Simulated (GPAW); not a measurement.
B on a As site (antisite) in BAs has these B sites:
A. atom 1: 4 B at 1.86 Å (tetrahedral; the defect atom itself), then 12 As at 3.38 Å and 12 B at 3.96 Å
B. atom 14: 1 B at 1.86 Å and 3 As at 2.14 Å (distorted tetrahedral; 1.9 Å from the defect atom), then 3 B at 3.04 Å and 6 B at 3.38 Å
C. atom 9: 4 As at 2.07 Å (tetrahedral; 4.0 Å from the defect atom), then 3 B at 3.36 Å and 6 B at 3.38 Å

Their B K edges were computed (GPAW, PBE, excited-electron core hole (neutral cell), 16-atom cell with 6.8 Å between holes, 5×5×5 k points, dipole transitions, Gaussian full width 0.9 eV up to 4 eV, rising linearly to 3.5 eV at 25 eV) and are given in random order.

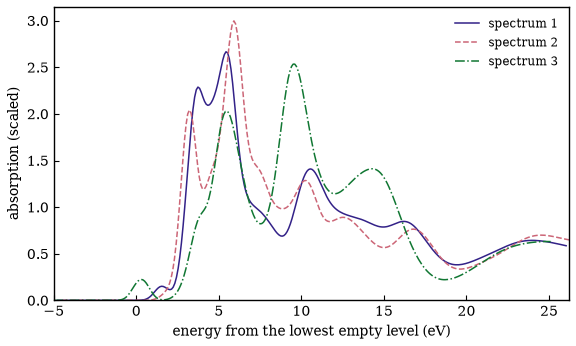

On one photon-energy scale, from the lowest onset; each scaled to a mean of 1 over its first 20 eV.

**Question.** Which spectrum belongs to which site?

Spectrum 1 is B (onset at +1.23 eV, maxima 2.5 eV (2.29), 4.2 eV (2.67) and 9.3 eV (1.41) above its own zero). Spectrum 2 is C (onset at +1.51 eV, maxima 1.7 eV (2.04), 4.4 eV (3.00) and 8.7 eV (1.29) above its own zero). Spectrum 3 is A (onset at +0.00 eV, maxima 0.3 eV (0.22), 5.5 eV (2.03), 9.5 eV (2.53) and 14.3 eV (1.41) above its own zero).

Measured cost of this study's runs, whether or not they are used above (GPAW, PBE, B9As7, 16 atoms, cutoff 400 eV), all on 4 MPI ranks of Arm Neoverse V1, shared host:

| run | k-mesh | spectrum's k-mesh | empty bands | core hole | runs | wall time |
| --- | --- | --- | --- | --- | --- | --- |
| SCF | 5×5×5 | – | – | – | 1 | 28 s |
| core-level spectrum | 4×4×4 | 5×5×5 | 104 | XCH | 3 | 89 s to 2.8 min each |

[Hosts, paths, dates, database ids (printed as entryN), source tags and the programs' standing remarks are cut or masked in the printed files.]

[Lists of maxima count a maximum above −3 eV only where it reaches 4 % of the highest in the window and stands out from its surroundings by 2 % of it (1.5 % where it reaches 55 %); shoulders and weaker maxima are passed over, and of the rest the first, up to two pre-edge ones and the few strongest are named.]
